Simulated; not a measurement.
# Ti: biaxial against axial strain

Aim: for Ti, strain the cell in the xy plane and along z independently.

Method: DFT PBEsol, scalar-relativistic, plane waves, PAW.

## 1. Starting point

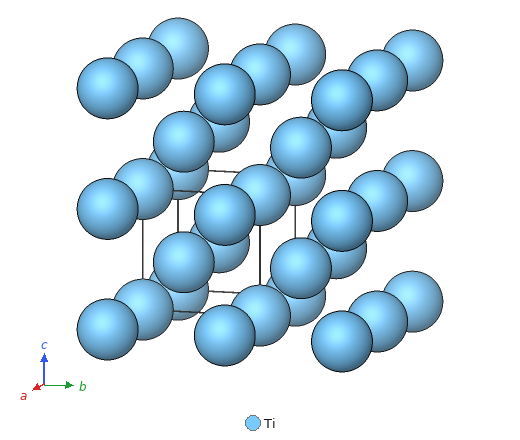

The starting structure, seen slightly off an axis (titanium blue). 2×2×2 cells are drawn. Atoms on the faces are drawn again on the opposite ones. The cell drawn here is the conventional one.

As a file:

```xyz
1
Lattice="-1.6410 1.6410 1.6410 1.6410 -1.6410 1.6410 1.6410 1.6410 -1.6410" Properties=species:S:1:pos:R:3 pbc="T T T"
Ti    0.0000    0.0000    0.0000
```

No relaxation comes first: the listed cell is the starting point.

## 2. Zero of energy

Reference values: F = -2473.7800 eV; pressure -6.65 GPa; largest force 0.000 eV/Å; gap on the mesh none (metal). It was computed beforehand with the settings of the runs below.

## 3. Setting up biaxial against axial strain

The cell is strained by p along both x and y and by q along z, with fractional coordinates fixed.

## 4. At p = -0.050, q = -0.050

Input file input.yaml:

```yaml
crystal:
  lattice:
    - [-1.55895, 1.55895, 1.55895]
    - [1.55895, -1.55895, 1.55895]
    - [1.55895, 1.55895, -1.55895]
  atoms:
    - { symbol: Ti, position: [0.0, 0.0, 0.0] }
basis:
  ecutwfc: 420
kpoints:
  mp_grid: { grid: [20, 20, 20] }
hamiltonian:
  xc: pbesol
scf:
  occupations: { method: gaussian, width: 0.15 }
output:
  forces: true
  stress: true
  eigenvalues: true
```

Launch:

```console
> dft run input.yaml --threads 1 --pin off --max-ram 2560MiB --backend cpu --events-out ev --progress --plain --runs-dir out
```

Standard output, cut to the lines that bear on the results:

```text
Warning: RAYON_NUM_THREADS=1 ignored (pool sized by the plan → 1); use --threads N
[...]
Pseudopotentials: kind: paw
Pseudopotential: Ti, paw, valence charge 12, recommended cutoff 420 eV (normal), Ti.paw
Functional definition: PBEsol
[...]
Crystal: 1 atoms, lattice volume = 15.155 Å³
Basis set: ecut = 420 eV, 321 PW (Γ), exchange–correlation on 40×40×40 points (8 copies of the dense FFT grid, shifted against one another)
Bands: 10, of which v1, the nominal top of the filled ones, is band 6 counted from 1 (5 counted from 0)
Symmetry: 48 space group operations
Space group: Im-3m (ITA 229), of the structure as read, at distance tolerance 2.5e-5 Å
k-points: 256 of 8000
[...]
SCF iter   6: F=-2473.758037 eV  HF=-2473.758037 eV  |F-HF|=1.86e-11  |Δ(HF+E_count)|=   1.59e-9  Δρ=7.83e-7  dr2=5.96e-11  ethr=6.20e-11  ⟨swp⟩=2.1  Hψ=7486  notcnv=0
[...]
SCF converged after 6 iterations
Free energy (F): -2473.758037 eV
[...]
E sigma→0 (E₀):  -2473.747642 eV
Entropy (-TS):   -0.020791 eV (-20.791 meV/atom)
Fermi energy:    15.238229 eV
[...]
--- Forces (eV/Å), atoms counted from 1 ---
  atom   1  Ti    -0.00000000    -0.00000000     0.00000000
[...]
--- Stress (GPa, compression-positive) ---
       11.396467       0.000000       0.000000
        0.000000      11.396467      -0.000000
       -0.000000       0.000000      11.396467
  P = ⅓ Tr σ = 11.3965 GPa (113.965 kbar)
--- Band table (eV; the first three rows and the last of 256) ---
  k-point 0: bands = ["-40.7535", "-16.5221", "-16.5221", "-16.5221", "9.0773", "16.3450", "16.3450", "16.3450", "18.4447", "18.4447"]
[...]
```

Wall time 3.4 s (1 thread of Intel Xeon Platinum 8259CL at 2.50GHz (Skylake/Cascade Lake), shared host); peak memory 0.39 GiB.

## 5. Point p = -0.050, q = 0.000

Input file input.yaml:

```yaml
crystal:
  lattice:
    - [-1.55895, 1.55895, 1.641]
    - [1.55895, -1.55895, 1.641]
    - [1.55895, 1.55895, -1.641]
  atoms:
    - { symbol: Ti, position: [0.0, 0.0, 0.0] }
basis:
  ecutwfc: 420
kpoints:
  mp_grid: { grid: [20, 20, 20] }
hamiltonian:
  xc: pbesol
scf:
  occupations: { method: gaussian, width: 0.15 }
output:
  forces: true
  stress: true
  eigenvalues: true
  write_density: true
  write_potential: true
  elf: true
  volumetric_format: npy
```

Launch:

```console
> dft run input.yaml --threads 1 --pin off --max-ram 2560MiB --backend cpu --events-out ev --progress --plain --runs-dir out
```

Standard output, cut to the lines that bear on the results:

```text
Warning: RAYON_NUM_THREADS=1 ignored (pool sized by the plan → 1); use --threads N
[...]
Pseudopotentials: kind: paw
Pseudopotential: Ti, paw, valence charge 12, recommended cutoff 420 eV (normal), Ti.paw
Functional definition: PBEsol
[...]
Crystal: 1 atoms, lattice volume = 15.953 Å³
Basis set: ecut = 420 eV, 321 PW (Γ), exchange–correlation on 40×40×40 points (8 copies of the dense FFT grid, shifted against one another)
[...]
Fermi energy:    14.372666 eV
[...]
--- Forces (eV/Å), atoms counted from 1 ---
  atom   1  Ti     0.00000000    -0.00000000     0.00000000
[...]
--- Stress (GPa, compression-positive) ---
        4.236454       0.000000       0.000000
        0.000000       4.236454       0.000000
       -0.000000       0.000000       4.944124
  P = ⅓ Tr σ = 4.4723 GPa (44.723 kbar)
--- Band table (eV; the first three rows and the last of 641) ---
  k-point 0: bands = ["-41.7261", "-17.5800", "-17.5800", "-17.5779", "8.2764", "15.3096", "15.3096", "15.7020", "17.1464", "17.6076"]
[...]
```

Run time: 11 s. Hardware: 1 thread of Intel Xeon Platinum 8259CL at 2.50GHz (Skylake/Cascade Lake), shared host; peak memory 0.45 GiB.

The maps below are laid out on this run's own conventional cell (a, b, c = 3.118, 3.118, 3.282 Å).

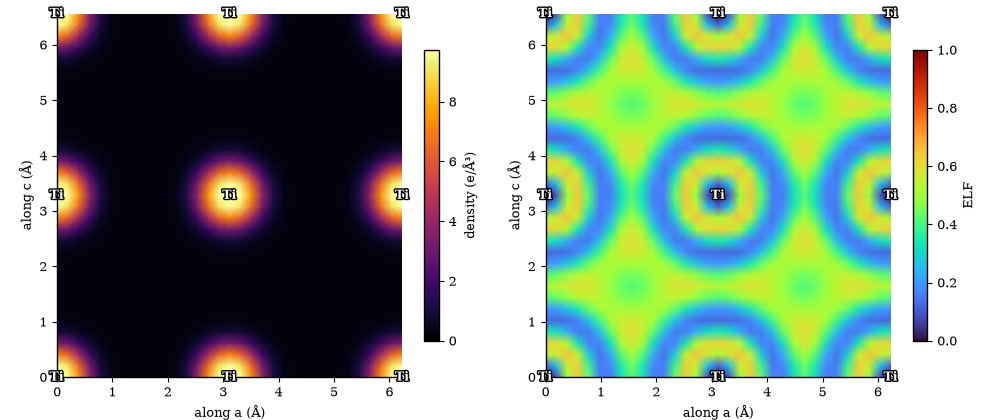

Density (left) and ELF (right) in a lattice plane of the grid's cell (edges 3.12 and 3.28 Å, at 0.000 of the third edge), which holds Ti. Only atoms in the plane are labelled. Both are smooth fields of the valence electrons: close to the nuclei they are not physical.

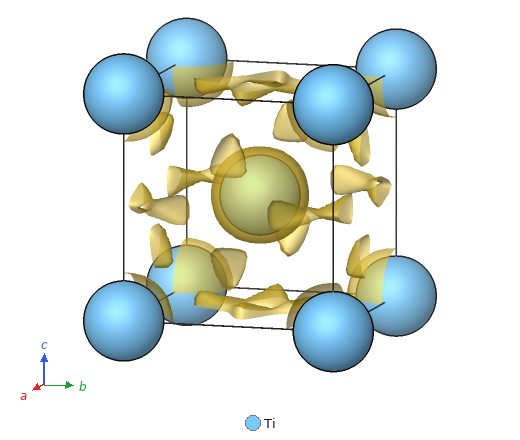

Surface of ELF = 0.54, drawn in one cell.

Outside the cores ELF peaks at 0.60 between the atoms, 1.8 Å from Ti.

## 6. p = -0.050, q = 0.050

Input file input.yaml:

```yaml
crystal:
  lattice:
    - [-1.55895, 1.55895, 1.72305]
    - [1.55895, -1.55895, 1.72305]
    - [1.55895, 1.55895, -1.72305]
  atoms:
    - { symbol: Ti, position: [0.0, 0.0, 0.0] }
basis:
  ecutwfc: 420
kpoints:
  mp_grid: { grid: [20, 20, 20] }
hamiltonian:
  xc: pbesol
scf:
  occupations: { method: gaussian, width: 0.15 }
output:
  forces: true
  stress: true
  eigenvalues: true
```

Launch:

```console
> dft run input.yaml --threads 1 --pin off --max-ram 2560MiB --backend cpu --events-out ev --progress --plain --runs-dir out
```

Standard output, cut to the lines that bear on the results:

```text
Warning: RAYON_NUM_THREADS=1 ignored (pool sized by the plan → 1); use --threads N
[...]
Pseudopotentials: kind: paw
Pseudopotential: Ti, paw, valence charge 12, recommended cutoff 420 eV (normal), Ti.paw
Functional definition: PBEsol
[...]
Crystal: 1 atoms, lattice volume = 16.750 Å³
Basis set: ecut = 420 eV, 337 PW (Γ), exchange–correlation on 40×40×40 points (8 copies of the dense FFT grid, shifted against one another)
[...]
Fermi energy:    13.597928 eV
[...]
--- Forces (eV/Å), atoms counted from 1 ---
  atom   1  Ti     0.00000000     0.00000000     0.00000000
[...]
--- Stress (GPa, compression-positive) ---
       -1.654563       0.000000      -0.000000
        0.000000      -1.654563       0.000000
       -0.000000       0.000000       0.129477
  P = ⅓ Tr σ = -1.0599 GPa (-10.599 kbar)
--- Band table (eV; the first three rows and the last of 641) ---
  k-point 0: bands = ["-42.6292", "-18.5529", "-18.5529", "-18.5457", "7.5633", "14.4050", "14.4050", "15.0906", "15.9625", "16.7540"]
[...]
```

Run time: 13 s. Hardware: 1 thread of Intel Xeon Platinum 8259CL at 2.50GHz (Skylake/Cascade Lake), shared host; peak memory 0.46 GiB.

## 7. Point p = 0.000, q = -0.050

Edit input.yaml of step 6 so:

```diff
@@ -2,5 +2,5 @@
   lattice:
-    - [-1.55895, 1.55895, 1.72305]
-    - [1.55895, -1.55895, 1.72305]
-    - [1.55895, 1.55895, -1.72305]
+    - [-1.641, 1.641, 1.55895]
+    - [1.641, -1.641, 1.55895]
+    - [1.641, 1.641, -1.55895]
   atoms:
```

Launch:

```console
> dft run input.yaml --threads 1 --pin off --max-ram 2560MiB --backend cpu --events-out ev --progress --plain --runs-dir out
```

Standard output, cut to the lines that bear on the results:

```text
[...]
SCF converged after 6 iterations
Free energy (F): -2473.805907 eV
[...]
E sigma→0 (E₀):  -2473.793449 eV
Entropy (-TS):   -0.024916 eV (-24.916 meV/atom)
Fermi energy:    13.535872 eV
[...]
--- Forces (eV/Å), atoms counted from 1 ---
  atom   1  Ti     0.00000000     0.00000000    -0.00000000
[...]
--- Stress (GPa, compression-positive) ---
       -1.037779       0.000000       0.000000
        0.000000      -1.037779       0.000000
        0.000000       0.000000      -2.603847
  P = ⅓ Tr σ = -1.5598 GPa (-15.598 kbar)
--- Band table (eV; the first three rows and the last of 641) ---
  k-point 0: bands = ["-42.6633", "-18.5888", "-18.5872", "-18.5872", "7.5281", "14.2942", "14.6900", "14.6900", "16.1439", "16.6109"]
[...]
```

Wall time 8 s (1 thread of Intel Xeon Platinum 8259CL at 2.50GHz (Skylake/Cascade Lake), shared host); peak memory 0.43 GiB.

## 8. At p = 0.000, q = 0.050

Edit input.yaml of step 7 so:

```diff
@@ -2,5 +2,5 @@
   lattice:
-    - [-1.641, 1.641, 1.55895]
-    - [1.641, -1.641, 1.55895]
-    - [1.641, 1.641, -1.55895]
+    - [-1.641, 1.641, 1.72305]
+    - [1.641, -1.641, 1.72305]
+    - [1.641, 1.641, -1.72305]
   atoms:
```

Launch:

```console
> dft run input.yaml --threads 1 --pin off --max-ram 2560MiB --backend cpu --events-out ev --progress --plain --runs-dir out
```

Standard output, cut to the lines that bear on the results:

```text
Warning: RAYON_NUM_THREADS=1 ignored (pool sized by the plan → 1); use --threads N
[...]
Pseudopotentials: kind: paw
Pseudopotential: Ti, paw, valence charge 12, recommended cutoff 420 eV (normal), Ti.paw
Functional definition: PBEsol
[...]
Crystal: 1 atoms, lattice volume = 18.560 Å³
Basis set: ecut = 420 eV, 369 PW (Γ), exchange–correlation on 40×40×40 points (8 copies of the dense FFT grid, shifted against one another)
[...]
Fermi energy:    12.006819 eV
[...]
--- Forces (eV/Å), atoms counted from 1 ---
  atom   1  Ti    -0.00000000     0.00000000     0.00000000
[...]
--- Stress (GPa, compression-positive) ---
      -10.975482       0.000000      -0.000000
        0.000000     -10.975482      -0.000000
        0.000000       0.000000      -9.832796
  P = ⅓ Tr σ = -10.5946 GPa (-105.946 kbar)
--- Band table (eV; the first three rows and the last of 641) ---
  k-point 0: bands = ["-44.3990", "-20.4330", "-20.4330", "-20.4283", "6.2053", "12.8339", "12.8339", "13.1392", "14.3669", "14.7198"]
[...]
```

Wall time 11 s (1 thread of Intel Xeon Platinum 8259CL at 2.50GHz (Skylake/Cascade Lake), shared host); peak memory 0.47 GiB.

## 9. At p = 0.050, q = -0.050

Edit input.yaml of step 8 so:

```diff
@@ -2,5 +2,5 @@
   lattice:
-    - [-1.641, 1.641, 1.72305]
-    - [1.641, -1.641, 1.72305]
-    - [1.641, 1.641, -1.72305]
+    - [-1.72305, 1.72305, 1.55895]
+    - [1.72305, -1.72305, 1.55895]
+    - [1.72305, 1.72305, -1.55895]
   atoms:
```

Launch:

```console
> dft run input.yaml --threads 1 --pin off --max-ram 2560MiB --backend cpu --events-out ev --progress --plain --runs-dir out
```

Standard output, cut to the lines that bear on the results:

```text
[...]
SCF converged after 6 iterations
Free energy (F): -2473.745576 eV
[...]
E sigma→0 (E₀):  -2473.732086 eV
Entropy (-TS):   -0.026981 eV (-26.981 meV/atom)
Fermi energy:    12.058384 eV
[...]
--- Forces (eV/Å), atoms counted from 1 ---
  atom   1  Ti     0.00000000     0.00000000    -0.00000000
[...]
--- Stress (GPa, compression-positive) ---
       -9.764404      -0.000000       0.000000
       -0.000000      -9.764404       0.000000
        0.000000       0.000000     -11.662156
  P = ⅓ Tr σ = -10.3970 GPa (-103.970 kbar)
--- Band table (eV; the first three rows and the last of 641) ---
  k-point 0: bands = ["-44.3618", "-20.3911", "-20.3911", "-20.3905", "6.2377", "12.5395", "13.2413", "13.2413", "14.1286", "14.9380"]
[...]
```

Wall time 9.4 s (1 thread of Intel Xeon Platinum 8259CL at 2.50GHz (Skylake/Cascade Lake), shared host); peak memory 0.46 GiB.

## 10. Point p = 0.050, q = 0.000

Edit input.yaml of step 9 so:

```diff
@@ -2,5 +2,5 @@
   lattice:
-    - [-1.72305, 1.72305, 1.55895]
-    - [1.72305, -1.72305, 1.55895]
-    - [1.72305, 1.72305, -1.55895]
+    - [-1.72305, 1.72305, 1.641]
+    - [1.72305, -1.72305, 1.641]
+    - [1.72305, 1.72305, -1.641]
   atoms:
```

Launch:

```console
> dft run input.yaml --threads 1 --pin off --max-ram 2560MiB --backend cpu --events-out ev --progress --plain --runs-dir out
```

Standard output, cut to the lines that bear on the results:

```text
[...]
SCF converged after 6 iterations
Free energy (F): -2473.663329 eV
[...]
E sigma→0 (E₀):  -2473.647869 eV
Entropy (-TS):   -0.030920 eV (-30.920 meV/atom)
Fermi energy:    11.310191 eV
[...]
--- Forces (eV/Å), atoms counted from 1 ---
  atom   1  Ti     0.00000000     0.00000000     0.00000000
[...]
--- Stress (GPa, compression-positive) ---
      -13.364388      -0.000000      -0.000000
       -0.000000     -13.364388       0.000000
       -0.000000       0.000000     -14.913869
  P = ⅓ Tr σ = -13.8809 GPa (-138.809 kbar)
--- Band table (eV; the first three rows and the last of 641) ---
  k-point 0: bands = ["-45.2001", "-21.2765", "-21.2709", "-21.2709", "5.6208", "11.9864", "12.2940", "12.2940", "13.5239", "13.8819"]
[...]
```

Run time: 11 s. Hardware: 1 thread of Intel Xeon Platinum 8259CL at 2.50GHz (Skylake/Cascade Lake), shared host; peak memory 0.47 GiB.

## 11. p = 0.050, q = 0.050

Edit input.yaml of step 10 so:

```diff
@@ -2,5 +2,5 @@
   lattice:
-    - [-1.72305, 1.72305, 1.641]
-    - [1.72305, -1.72305, 1.641]
-    - [1.72305, 1.72305, -1.641]
+    - [-1.72305, 1.72305, 1.72305]
+    - [1.72305, -1.72305, 1.72305]
+    - [1.72305, 1.72305, -1.72305]
   atoms:
```

Launch:

```console
> dft run input.yaml --threads 1 --pin off --max-ram 2560MiB --backend cpu --events-out ev --progress --plain --runs-dir out
```

Standard output, cut to the lines that bear on the results:

```text
Warning: RAYON_NUM_THREADS=1 ignored (pool sized by the plan → 1); use --threads N
[...]
Pseudopotentials: kind: paw
Pseudopotential: Ti, paw, valence charge 12, recommended cutoff 420 eV (normal), Ti.paw
Functional definition: PBEsol
[...]
Crystal: 1 atoms, lattice volume = 20.462 Å³
Basis set: ecut = 420 eV, 381 PW (Γ), exchange–correlation on 40×40×40 points (8 copies of the dense FFT grid, shifted against one another)
[...]
Fermi energy:    10.639010 eV
[...]
--- Forces (eV/Å), atoms counted from 1 ---
  atom   1  Ti    -0.00000000    -0.00000000    -0.00000000
[...]
--- Stress (GPa, compression-positive) ---
      -16.540345      -0.000000      -0.000000
        0.000000     -16.540345      -0.000000
       -0.000000      -0.000000     -16.540345
  P = ⅓ Tr σ = -16.5403 GPa (-165.403 kbar)
--- Band table (eV; the first three rows and the last of 256) ---
  k-point 0: bands = ["-45.9656", "-22.0727", "-22.0727", "-22.0727", "5.0718", "11.4705", "11.4705", "11.4705", "12.9149", "12.9149"]
[...]
```

Run time: 5.5 s. Hardware: 1 thread of Intel Xeon Platinum 8259CL at 2.50GHz (Skylake/Cascade Lake), shared host; peak memory 0.39 GiB.

(Part 1 of 3 ends here.)
